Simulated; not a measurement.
# The band structure of KMgF₃

KMgF₃ (space group Pm3̄m, No. 221); a = 3.986 Å. These bands were calculated with the PBE functional (a plane-wave cutoff of 420 eV and 6 × 6 × 6 k-points). Dots are the computed points. Zero is the top of the valence band.

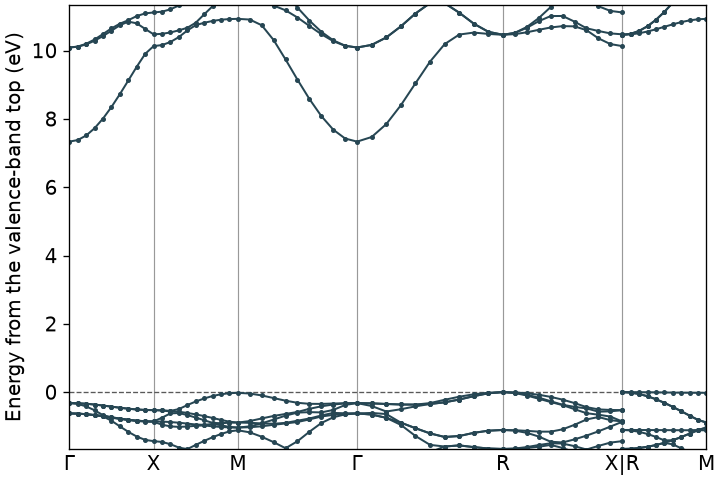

Along this path the valence-band top lies at R and the conduction-band bottom at Γ. That makes an indirect gap of 7.33 eV. Vertical transitions start at 7.66 eV, at Γ. Gaps from PBE tend to fall short of measured ones, often by a third or more.

Cost of the run (SCF and bands, PBE, KMgF3, 5 atoms, k-mesh 6×6×6, cutoff 420 eV): 3.2 s of wall time on 1 × NVIDIA H100 80GB HBM3 (shared by up to 3 runs) with 3 threads of AMD EPYC 7R13 (Zen 3), shared host.
